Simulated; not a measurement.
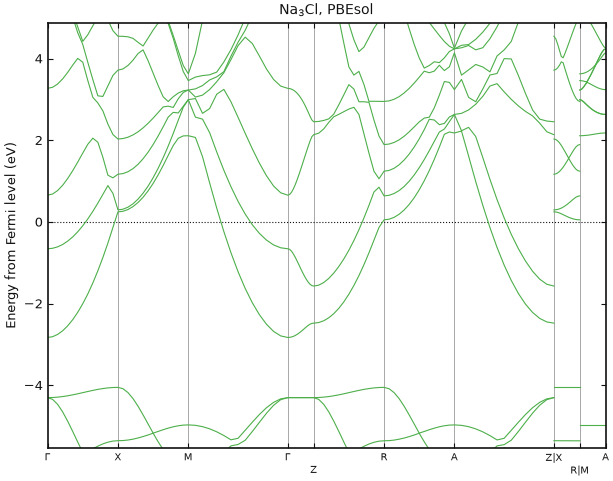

Band structure. Energies are counted from the Fermi level.

What lattice type does the k path imply?

A primitive tetragonal lattice: the path Γ–X–M–Γ–Z–R–A–Z|X–R|M–A runs through the special points of its Brillouin zone.

System: Na₃Cl, space group P4/mmm (No. 123), 4 atoms in the cell.

```cif
data_structure
_symmetry_space_group_name_H-M 'P4/mmm'
_symmetry_Int_Tables_number 123
_cell_length_a 3.4864
_cell_length_b 3.4864
_cell_length_c 9.4870
_cell_angle_alpha 90.000
_cell_angle_beta 90.000
_cell_angle_gamma 90.000
_cell_volume 115.32
loop_
_atom_site_label
_atom_site_type_symbol
_atom_site_symmetry_multiplicity
_atom_site_Wyckoff_symbol
_atom_site_fract_x
_atom_site_fract_y
_atom_site_fract_z
_atom_site_occupancy
Cl1 Cl 1 a 0.00000 0.00000 0.00000 1
Na1 Na 2 h 0.50000 0.50000 0.17433 1
Na2 Na 1 b 0.00000 0.00000 0.50000 1
```

Level of theory: PBEsol, built-in PAW, no spin polarisation, no spin-orbit coupling, 8×8×3 k mesh, 420 eV cutoff, Fermi-Dirac smearing of 0.05 eV.

Does this material conduct, going by its bands?

A metal: 2 bands cross the Fermi level along this path.

Which levels at A lie nearest to the Fermi level?

At A the nearest levels lie 4.97 eV below and 2.18 eV above the Fermi level.

The PAW data sets were made with another functional. The cell comes from a database of computed structures, and whether it is the stable form of this composition wasn't checked.

Timing: a run of the PBEsol band structure behind this (4 atoms in its input) took 13 s (wall time) on one thread of Intel Xeon at 2.3 GHz, with a peak memory of 0.47 GiB. Command: `dft run input.yaml --threads 1 --pin off --max-ram 3584MiB --backend cpu --events-out ev --progress --plain --runs-dir out`. The host was shared, and the program was a development build.
